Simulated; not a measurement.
**Charge state −3 of V_B in BP (F-43m)**

One charge state (−3) of a vacancy in BP (F-43m), run in a cell of 54 host atoms with 1 B taken out.

Program: an electronic-structure code. Level of theory: plane-wave PAW DFT, r2SCAN; relaxation and single points of a defect supercell at fixed charge in a uniform background. Results are calculated unless marked as measured.

**1. Set-up**

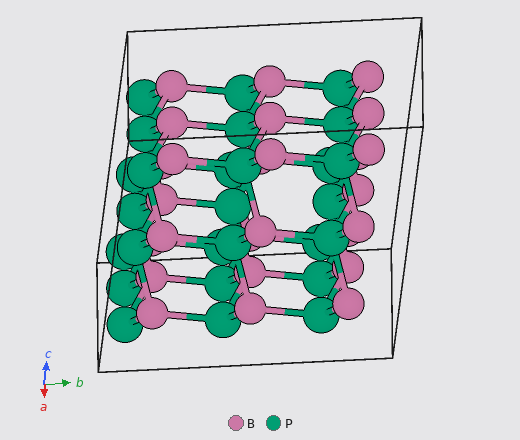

Start, viewed slightly off an axis; boron pink, phosphorus teal.

The cell holds 53 atoms: 26 B and 27 P. Its edges and angles: a = 9.479 Å, b = 9.479 Å, c = 9.479 Å, α = 60.0°, β = 60.0°, γ = 60.0°. It derives from BP (space group F-43m). Nearest the centre at fractional (0.667, 0.333, 0.667): P22 at 1.93 Å, P40 at 1.93 Å, P28 at 1.93 Å, P24 at 1.93 Å, B41 at 3.16 Å, B37 at 3.16 Å, B35 at 3.16 Å, B43 at 3.16 Å. The cell carries charge −3.

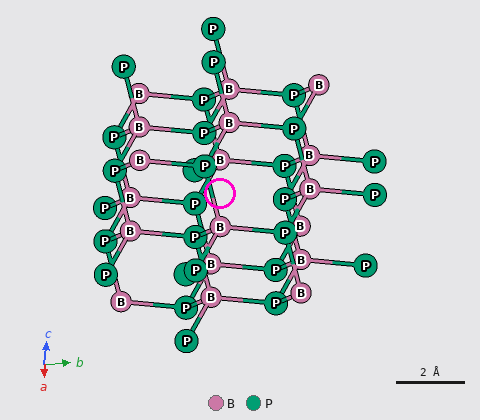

The atoms within 5 Å of the centre. A ring marks the centre wherever it is empty.

As a file:

```xyz
53
Lattice="0.0000 6.7025 6.7025 6.7025 0.0000 6.7025 6.7025 6.7025 0.0000" Properties=species:S:1:pos:R:3 pbc="T T T"
B     0.0000    0.0000    0.0000
P     3.3512    3.3512    3.3512
B     2.2342    2.2342    0.0000
P     5.5854    5.5854    3.3512
B     4.4683    4.4683    0.0000
P     7.8196    7.8196    3.3512
B     2.2342    0.0000    2.2342
P     5.5854    3.3512    5.5854
B     4.4683    2.2342    2.2342
P     7.8196    5.5854    5.5854
B     6.7025    4.4683    2.2342
P    10.0537    7.8196    5.5854
B     4.4683    0.0000    4.4683
P     7.8196    3.3512    7.8196
B     6.7025    2.2342    4.4683
P    10.0537    5.5854    7.8196
B     8.9367    4.4683    4.4683
P    12.2879    7.8196    7.8196
B     0.0000    2.2342    2.2342
P     3.3512    5.5854    5.5854
B     2.2342    4.4683    2.2342
P     5.5854    7.8196    5.5854
B     4.4683    6.7025    2.2342
P     7.8196   10.0537    5.5854
B     2.2342    2.2342    4.4683
P     5.5854    5.5854    7.8196
B     4.4683    4.4683    4.4683
P     7.8196    7.8196    7.8196
B     6.7025    6.7025    4.4683
P    10.0537   10.0537    7.8196
B     4.4683    2.2342    6.7025
P     7.8196    5.5854   10.0537
B     6.7025    4.4683    6.7025
P    10.0537    7.8196   10.0537
B     8.9367    6.7025    6.7025
P    12.2879   10.0537   10.0537
B     0.0000    4.4683    4.4683
P     3.3512    7.8196    7.8196
B     2.2342    6.7025    4.4683
P     5.5854   10.0537    7.8196
B     4.4683    8.9367    4.4683
P     7.8196   12.2879    7.8196
B     2.2342    4.4683    6.7025
P     5.5854    7.8196   10.0537
B     4.4683    6.7025    6.7025
P     7.8196   10.0537   10.0537
P    10.0537   12.2879   10.0537
B     4.4683    4.4683    8.9367
P     7.8196    7.8196   12.2879
B     6.7025    6.7025    8.9367
P    10.0537   10.0537   12.2879
B     8.9367    8.9367    8.9367
P    12.2879   12.2879   12.2879
```

The host's dielectric constants go in as inputs: 9.31 for the electrons alone, 9.42 with the ions, computed on the host (DFPT, PBEsol, on the r2SCAN cell), and a cell off the functional's own equilibrium shifts the ionic part.

The relaxed host is scaled by −1.5 % along all axes; the dielectric constants are those of the unstrained host.

The cell's shortest repeat is 9.5 Å.

**2. Relaxation, r2SCAN**

Random displacements of about 0.05 Å break the site symmetry at the start, so that the relaxation can reach a distorted minimum if there is one. Forces are taken on a 2×2×2 shifted mesh. The cell holds 3 electrons more than the neutral one, with a uniform background that keeps it neutral on the whole.

Input file qm3.relax/input.yaml:

```yaml
crystal:
  lattice:
    - [0.0, 2.23416263, 2.23416263]
    - [2.23416263, 0.0, 2.23416263]
    - [2.23416263, 2.23416263, 0.0]
  atoms:
    - { symbol: B, position: [0.0, 0.0, 0.0] }
    - { symbol: P, position: [0.75, 0.75, 0.75] }
  supercell: [3, 3, 3]
  defects: [{ vacancy: 46 }]
total_charge: -3
basis:
  ecutwfc: 500
  xc_grid: 2
hamiltonian:
  xc: r2scan
  pseudopotentials: { kind: paw, paw: { folder: soft_1 } }
kpoints:
  mp_grid: { grid: [2, 2, 2], shift: [0.5, 0.5, 0.5] }
scf:
  occupations: { method: fixed }
  max_iter: 80
output:
  forces: true
  charged_corrections: { epsilon: 9.31, static_epsilon: 9.42 }
relax:
  f_tol: 0.02
  max_steps: 80
  random_displacement: { amplitude: 0.05, seed: 8796 }
checkpoint:
  write: "../qm3.relax.run"
  compress: false
  write_wavefunctions: true
  write_every: 100000
```

Started as:

```console
$ dft run input.yaml --threads 8 --pin off --max-ram 15073MiB --backend cpu --events-out ev --progress --plain --runs-dir out
```

Numbers of over 12 decimals in the logs are rounded to 6 here.

Log:

```text
[... repeated set-up lines and file paths are left out, and long positions are rounded to six places ...]
Engine: dft, x86_64-unknown-linux-gnu
Pseudopotentials: kind: paw
Pseudopotential: B, paw, valence charge 3, recommended cutoff 500 eV (meta_gga), soft_1/B.paw
Pseudopotential: P, paw, valence charge 5, recommended cutoff 500 eV (meta_gga), soft_1/P.paw
Functional definition: r2SCAN
  parameter k0 = 0.174
  parameter k1 = 0.065
  parameter a1 = 4.9479
  exchange = r2scan_x(k0 = k0, k1 = k1, a1 = a1)
  correlation = r2scan_c
Crystal: 53 atoms, lattice volume = 602.196 Å³
Basis set: ecut = 500 eV, 15353 PW (Γ), exchange–correlation on 144×144×144 points (8 copies of the dense FFT grid, shifted against one another)
Bands: 161, of which v1, the nominal top of the filled ones, is band 108 counted from 1 (107 counted from 0)
Symmetry: 1 space group operations
k-points: 4 of 8 (time reversal used)
Non-local potential: B, projectors of the file, l = 0: 2, l = 1: 2, l = 2: 1
Non-local potential: P, projectors of the file, l = 0: 2, l = 1: 2, l = 2: 1
PAW form: soft (Blöchl's): semilocal exchange-correlation on the pseudo side does not see the compensation charge
PAW frozen core: B, regenerated for the run's functional (the file was generated under x = pbe(κ = 0.804, μ = 0.219515), c = pbe(β = 0.066725))
PAW frozen core: P, regenerated for the run's functional (the file was generated under x = pbe(κ = 0.804, μ = 0.219515), c = pbe(β = 0.066725))
PAW one-centre angular grid: B, 302 points (default); XC on 223 of its mesh's 2233 points in the sphere
PAW one-centre angular grid: P, 302 points (default); XC on 160 Gauss nodes
Initial density: superposition of atomic densities (chi_scale 0.1, normalization cell, long waves kept (reshape's long-wave potential 0.02 eV rms))
Initial wavefunctions: pseudopotential atomic-orbital guess
Functional: x = r2scan, c = r2scan; τ floored in thin density (d = 2e-4 eV/Å³)
SCF iter   1: F=—  HF=-24567.608593 eV  |F-HF|=—  |Δ(HF+E_count)|=         —  Δρ=9.01e-2  dr2=5.45e1  dr2_τ=6.54e0  ethr=3.10e-3  ⟨swp⟩=6.0  Hψ=2315  notcnv=0  defer=193
preconditioner: auto → Resta (q_TF=auto, 2.300 Å⁻¹)  ε∞=4.5  [insulator: Δε(μ)=0.782 eV  Ē_g=11.882 eV  n_scr=136 (ndim 8)  ℏωp=22.2 eV  f_vac=0.000  ε∞_Penn≈4.5]
SCF iter   2: F=—  HF=-24557.663828 eV  |F-HF|=—  |Δ(HF+E_count)|=    9.94e0  Δρ=4.44e-2  dr2=1.16e1  dr2_τ=2.58e-1  ethr=3.10e-3  ⟨swp⟩=3.0  Hψ=1158  notcnv=0  defer=194
SCF iter   3: F=—  HF=-24556.386330 eV  |F-HF|=—  |Δ(HF+E_count)|=    1.28e0  Δρ=8.62e-3  dr2=4.67e-1  dr2_τ=1.55e-2  ethr=3.10e-3  ⟨swp⟩=2.0  Hψ=810  notcnv=0  defer=191
SCF iter   4: F=—  HF=-24556.421917 eV  |F-HF|=—  |Δ(HF+E_count)|=   3.56e-2  Δρ=1.53e-3  dr2=1.07e-2  dr2_τ=6.73e-4  ethr=2.16e-4  ⟨swp⟩=2.0  Hψ=871  notcnv=0  defer=204
SCF iter   5: F=—  HF=-24556.425590 eV  |F-HF|=—  |Δ(HF+E_count)|=   3.67e-3  Δρ=3.13e-4  dr2=1.47e-3  dr2_τ=4.58e-5  ethr=4.95e-6  ⟨swp⟩=3.0  Hψ=913  notcnv=0  defer=204
SCF iter   6: F=—  HF=-24556.425299 eV  |F-HF|=—  |Δ(HF+E_count)|=   2.91e-4  Δρ=7.38e-5  dr2=6.24e-5  dr2_τ=2.24e-6  ethr=6.83e-7  ⟨swp⟩=2.0  Hψ=773  notcnv=0  defer=204
SCF iter   7: F=-24556.425298 eV  HF=-24556.425299 eV  |F-HF|=3.82e-7  |Δ(HF+E_count)|=   1.05e-7  Δρ=1.94e-5  dr2=2.01e-6  dr2_τ=8.92e-8  ethr=4.63e-9  ⟨swp⟩=6.2  Hψ=2148  notcnv=0
SCF 1 converged in 7 iterations: F = -24556.425298 eV  dr2 = 2.01e-6
  greatest PAW one-centre occupation: 0.780 electrons in one spin orbital (limit 2), on the P atom at site 39 (counted from 0), in its partial waves of l = 0
relax step   1: F+E_penalty+E_count = -24556.42529836 eV  Δ(F+E_penalty+E_count) = +0.000e0 eV  max|allowed force component| = 2.383e0 eV/Å  Δτ_max = 0.0000 Å  (7 SCF iters, dr2 threshold 1.00e-5 eV, accepted)
[... the SCF cycles and remarks between the steps are left out from here to the last step ...]
relax step   2: F+E_penalty+E_count = -24557.76014683 eV  Δ(F+E_penalty+E_count) = -1.335e0 eV  max|allowed force component| = 1.010e0 eV/Å  Δτ_max = 0.1413 Å  (5 SCF iters, dr2 threshold 1.00e-4 eV, accepted)
relax step   3: F+E_penalty+E_count = -24558.05094670 eV  Δ(F+E_penalty+E_count) = -2.908e-1 eV  max|allowed force component| = 1.162e-1 eV/Å  Δτ_max = 0.0473 Å  (4 SCF iters, dr2 threshold 6.38e-5 eV, accepted)
relax step   4: F+E_penalty+E_count = -24558.05435947 eV  Δ(F+E_penalty+E_count) = -3.413e-3 eV  max|allowed force component| = 1.917e-2 eV/Å  Δτ_max = 0.0198 Å  (4 SCF iters, dr2 threshold 8.44e-7 eV, accepted)
iter 1 solved again at ethr=3.52e-10 eV; its pass at ethr=3.10e-3 eV (dr2=7.60e-7 eV) is discarded
SCF iter   1: F=—  HF=-24558.054359 eV  |F-HF|=—  |Δ(HF+E_count)|=         —  Δρ=1.19e-5  dr2=7.60e-7  dr2_τ=4.68e-8  ethr=3.52e-10  ⟨swp⟩=1.0  Hψ=1520  notcnv=0  defer=203
SCF iter   2: F=—  HF=-24558.054359 eV  |F-HF|=—  |Δ(HF+E_count)|=   1.86e-7  Δρ=7.24e-6  dr2=2.65e-7  dr2_τ=3.94e-9  ethr=3.52e-10  ⟨swp⟩=2.0  Hψ=473  notcnv=0  defer=203
SCF iter   3: F=-24558.054360 eV  HF=-24558.054360 eV  |F-HF|=1.28e-9  |Δ(HF+E_count)|=   1.28e-7  Δρ=1.21e-6  dr2=1.02e-8  dr2_τ=7.01e-10  ethr=4.63e-11  ⟨swp⟩=5.0  Hψ=1881  notcnv=0
SCF 5 converged in 3 iterations: F = -24558.054360 eV  dr2 = 1.02e-8
relax step   5: F+E_penalty+E_count = -24558.05435959 eV  Δ(F+E_penalty+E_count) = -1.270e-7 eV  max|allowed force component| = 1.934e-2 eV/Å  Δτ_max = 0.0000 Å  (3 SCF iters, accepted)
NSCF: frozen V_eff on 4 k-points
the band table was solved once a step of the walk had ended and its energy, with any forces and stress, was formed, with the checks that follow a solve (3910 applications of the Hamiltonian). They found nothing against the state; [...]
iter 1 solved again at ethr=4.76e-12 eV; its pass at ethr=3.10e-3 eV (dr2=1.03e-8 eV) is discarded
SCF iter   1: F=—  HF=-24558.054360 eV  |F-HF|=—  |Δ(HF+E_count)|=         —  Δρ=1.21e-6  dr2=1.02e-8  dr2_τ=7.03e-10  ethr=4.76e-12  ⟨swp⟩=1.0  Hψ=1800  notcnv=0
SCF iter   2: F=-24558.054360 eV  HF=-24558.054360 eV  |F-HF|=1.44e-9  |Δ(HF+E_count)|=   1.89e-9  Δρ=7.24e-7  dr2=3.21e-9  dr2_τ=5.21e-11  ethr=4.74e-12  ⟨swp⟩=3.0  Hψ=1277  notcnv=0
SCF 6 converged in 2 iterations: F = -24558.054360 eV  dr2 = 3.21e-9
NSCF: frozen V_eff on 4 k-points
the band table was solved once a step of the walk had ended and its energy, with any forces and stress, was formed, with the checks that follow a solve (2405 applications of the Hamiltonian). They found nothing against the state; [...]
SCF converged after 2 iterations
Free energy (F): -24558.054360 eV
Harris-Foulkes:  -24558.054360 eV  (|F-HF|=1.44e-9)
Internal energy: -24558.054360 eV  (E = F + TS)
E sigma→0 (E₀):  -24558.054360 eV
Fermi energy:    10.740517 eV
--- Per-component energies (eV) ---
  E_band       = 601.628652
  E_kinetic    = 3315.276613
  E_local      = -1554.289653  (includes V_loc(G=0)·N_el)
  E_nonlocal   = 1057.291324
  E_hartree    = 449.168320
  E_xc         = -2758.211980
  E_vxc        = -2971.691215  (∫ρ·V_xc dr)
  E_paw        = -17357.719765  (= ΣΔE_a)
  E_vpaw       = -278.461640  (= ΣTr[D̂ρ^β])
  E_aug_tail   = 0.000007  (compensation charges beyond the density's cutoff)
  E_vtau       = 135.166458  (kinetic-family band-sum trace: ∫τ·v_τ [+ j·A + Jᵃ·Aᵃ] dr)
  E_ewald      = -7706.636985
  E_core_change = -2.932238  (= ΣΔE_core)
  E_smearing   = -0.000000  (= −TS)
  E_closure    = 0.000000  (closes the sum)
  E_deformation_potential = -50.323501  (in the stress; not in F)
  Σ components = -24558.054360   (vs F -24558.054360, Δ=0.00e0)
--- Forces (eV/Å), atoms counted from 1 ---
  atom   1  B      0.00202754    -0.00201237     0.00304636
  atom   2  P      0.00791427     0.00976076    -0.00287536
  [... 2 atoms left out ...]
  atom   5  B     -0.00603915     0.00267686    -0.00081464
  [... 5 atoms left out ...]
  atom  11  B      0.00736899     0.00279418     0.00273665
  [... 10 atoms left out ...]
  atom  22  P      0.01108711     0.00917421     0.01934546
  [... 1 atom left out ...]
  atom  24  P      0.00056368     0.00155347     0.00765045
  atom  25  B      0.00450451    -0.00474401    -0.00010208
  [... 2 atoms left out ...]
  atom  28  P      0.00464782    -0.00196174     0.00632484
  [... 6 atoms left out ...]
  atom  35  B      0.00232884    -0.00272991    -0.00293813
  [... 4 atoms left out ...]
  atom  40  P      0.00544510     0.00048829     0.00260886
  [... 2 atoms left out ...]
  atom  43  B     -0.00117996     0.00508228     0.01135223
  [... 8 atoms left out ...]
  atom  52  B      0.00454573     0.00944805     0.00691269
  [... 1 atom left out ...]
  max |Σ_I F_I| component: 7.92e-4 eV/Å
--- Charged-cell corrections in eV (Makov–Payne, q = -3.000 e, ε = 9.420) ---
  F (periodic)     = -24558.054360  (uncorrected; the corrections below are reported, never added to it)
  E_corr1          = +2.352738  (monopole, q²α_M/2εL)
  F Makov-Payne    = -24555.701621  (F + E_corr1; no measured alignment; for a localised charge, not one spread in a band: unchecked)
  no potential alignment in this run, which stands beside a crystal: run the host's input off dft write-host-input, and read the two finished runs by dft place-levels (neither reads a slab, a wire or a sheet, whose cell leaves a vacuum)
--- Band table (eV) ---
  k-point 0: bands = ["-6.9155", "-5.8424", "-5.1974", "-5.1971", [... 153 left out ...] "16.0558", "16.1021", "16.2744", "16.2748"]
  k-point 1: bands = ["-6.5817", "-6.1833", "-5.8517", "-5.5081", [... 153 left out ...] "16.1121", "16.1871", "16.2725", "16.3380"]
  [... further k-points left out ...]
--- Relaxed structure (5 steps of the walk, 5 accepted, 0 SCFs on fresh bases) ---
  F+E_penalty+E_count = -24558.05435959 eV   max|allowed force component| = 1.934e-2 eV/Å
  atoms:
    - { symbol: B, position: [-0.000371, 0.000262, -0.000224] }
    - { symbol: P, position: [0.248831, 0.251258, 0.248969] }
    [... 2 atoms left out ...]
    - { symbol: B, position: [0.000508, 0.004092, 0.664617] }
    [... 5 atoms left out ...]
    - { symbol: B, position: [0.000412, 0.330691, 0.664307] }
    [... 10 atoms left out ...]
    - { symbol: P, position: [0.589394, 0.255859, 0.589591] }
    [... 1 atom left out ...]
    - { symbol: P, position: [0.587981, 0.254617, 0.901900] }
    - { symbol: B, position: [0.337548, 0.331002, 0.000647] }
    [... 2 atoms left out ...]
    - { symbol: P, position: [0.588086, 0.568154, 0.588172] }
    [... 6 atoms left out ...]
    - { symbol: B, position: [0.337612, 0.667009, 0.664578] }
    [... 4 atoms left out ...]
    - { symbol: P, position: [0.901765, 0.254536, 0.588195] }
    [... 2 atoms left out ...]
    - { symbol: B, position: [0.664060, 0.330710, 0.000629] }
    [... 8 atoms left out ...]
    - { symbol: B, position: [0.664105, 0.666916, 0.664295] }
    [... 1 atom left out ...]
```

Run time: 52 s. Hardware: 8 threads of Intel Xeon Platinum 8375C at 2.90GHz (Ice Lake), shared host; peak memory 3 GiB; 6.1 min of CPU time.

The steps of the relaxation:

| step | energy less that of the first step (eV) | largest force component (eV/Å) |
| --- | --- | --- |
| 1 | 0.0000 | 2.3833 |
| 2 | -1.3348 | 1.0102 |
| 3 | -1.6256 | 0.1162 |
| 4 | -1.6291 | 0.0192 |
| 5 | -1.6291 | 0.0193 |

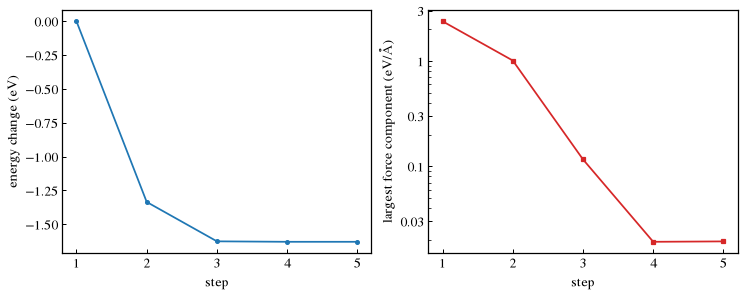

Energy and largest force along the relaxation.

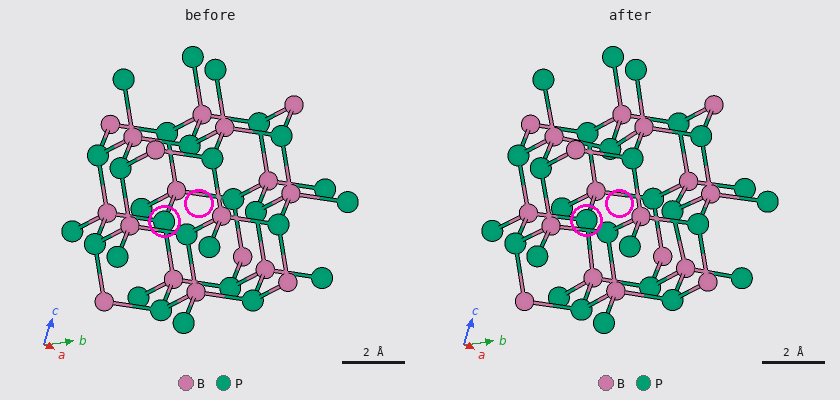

Before and after: the atoms that start within 5 Å of the centre. P22, which moves most, is ringed if it is among them. A ring with no atom in it marks the empty centre.

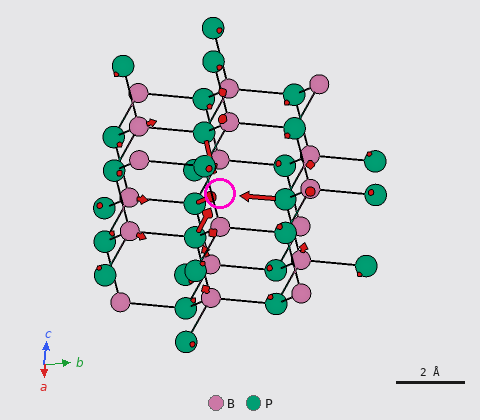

Displacements in the relaxation from the typed sites near the centre, exaggerated, the mean shift taken out; the longest in the cell stands for 0.14 Å. A ring marks the centre wherever it is empty.

The atoms that moved most (Å, from the sites as typed, ahead of the random displacement, the mean shift of all atoms taken out):

```csv
atom,dx,dy,dz,length
P22,0.080,0.081,0.080,0.139
P28,-0.070,0.063,-0.070,0.117
P24,-0.069,-0.070,0.062,0.116
P40,0.062,-0.069,-0.069,0.116
B52,-0.015,-0.035,-0.016,0.041
B29,-0.032,0.018,0.018,0.041
B43,-0.014,-0.015,-0.035,0.041
B45,0.018,0.018,-0.032,0.041
```

The largest force component ends at 0.0193 eV/Å, within the tolerance of 0.02 eV/Å. The energy fell by 1.63 eV, counted from the randomly displaced start.

The atoms nearest to the centre after the run:

```csv
atom,distance (Å)
P22,1.794
P28,1.817
P40,1.820
P24,1.821
B45,3.132
B29,3.133
B41,3.134
B52,3.139
B11,3.140
B9,3.141
B43,3.141
B35,3.141
B50,3.141
B37,3.143
B5,3.143
B25,3.143
```

(Part 1 of 2 ends here.)

[Logs are printed without paths, hosts, clocks, repeated set-up lines and the standing remarks that a program may print on its own settings, such as how far it seeks lower states.]

[Hosts, paths, dates, database ids (printed as entryN), source tags and the programs' standing remarks are cut or masked in the printed files.]

[A defect's name tells the site on which it was built; relaxed atoms can leave that site.]

[For some hosts the program warned that the k-mesh of the response run may be too coarse for force constants and the static dielectric constant; such warnings are not shown here.]
